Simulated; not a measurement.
# Monte Carlo simulation of the spins in Ni

Ni, cubic, space group Im3̄m (No. 229), a = 2.767 Å. Classical Heisenberg spins (512 of them), simulated by Monte Carlo with exchange couplings computed with PBEsol.

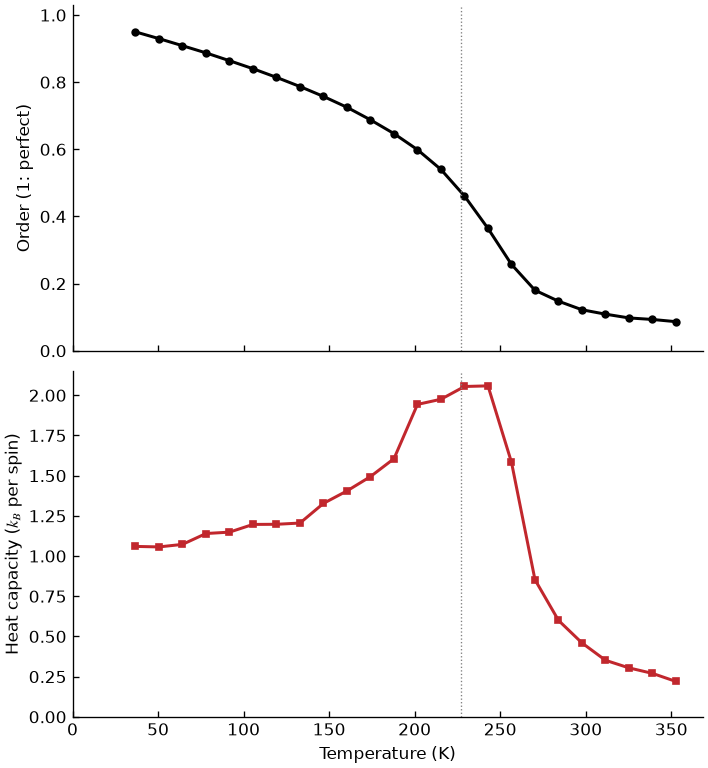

The heat capacity peaks near 227 K, where the ferromagnetic order breaks down; the grid of temperatures makes this uncertain by some 14 K. Mean-field theory with the same couplings puts the transition at 303 K, about 30 % higher, because it leaves out the fluctuations of neighbouring spins. Couplings and temperature belong to the order that was computed; the real material may order differently. Above the peak a little order remains because the simulated piece of crystal is finite, and the scatter of the points is statistical. Towards low temperature the heat capacity tends to one k_B per spin, not to zero: the spins are classical vectors.

Ni normally takes another structure (Fm3̄m).

The underlying crystal structure is not the ambient form of Ni, or its cell was measured under non-ambient conditions.

Measured cost: 71 s on 4 threads of Arm Neoverse V1, shared host (SCF, exchange couplings and bands, from a saved state, PBEsol, spin-polarised, Ni, 1 atom, k-mesh 18×18×18, cutoff 420 eV). The earlier runs whose files it reads are not counted.
